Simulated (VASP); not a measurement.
# Where the states of CO₂ lie

CO₂, tetragonal, space group I4̄2d (No. 122); a = 3.925 Å and c = 5.938 Å. Computed with r²SCAN in VASP (12 × 12 × 12 k-points). Projections count the spheres around the atoms, so they don't add up to the total; percentages are shares of the projected part. Zero is the top of the valence band.

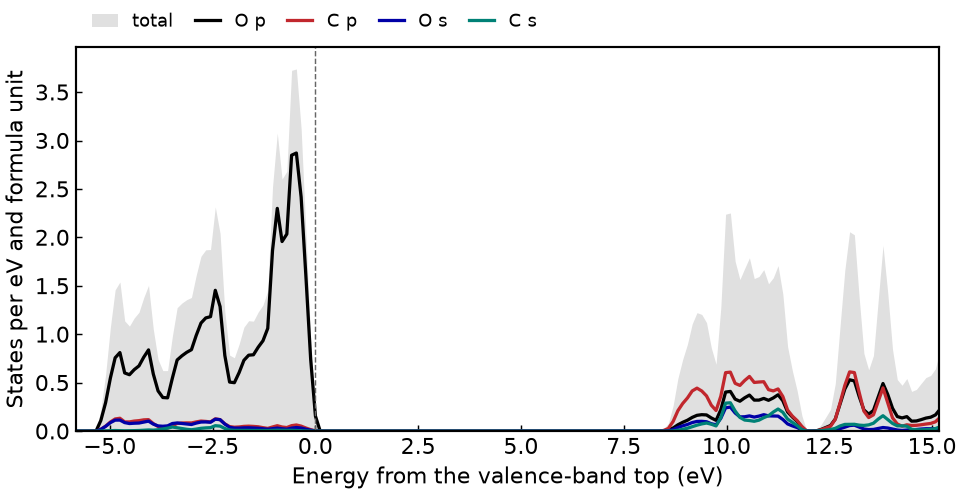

## Exercises

1. Where in the plot is the highest peak of filled states, and what makes it?
2. What are the lowest empty states made of?
3. How wide is the gap?
4. Which shell makes up most of the top of the valence band?

## Answers

1. Near −0.5 eV; nearly all O p (97 %).
2. A mix of C p (55 %), O p (23 %) and O s (13 %), counted over 1.5 eV from the edge.
3. About 8.4 eV.
4. Nearly all O p (96 %), counted over the uppermost 1 eV.

r²SCAN as a rule gives too small a gap.

Run time: 3.8 min on 4 MPI ranks of AMD EPYC 7R43 (Zen 3), shared host (VASP, SCF and DOS, r2SCAN, CO2, 6 atoms, k-mesh 12×12×12, cutoff 520 eV).
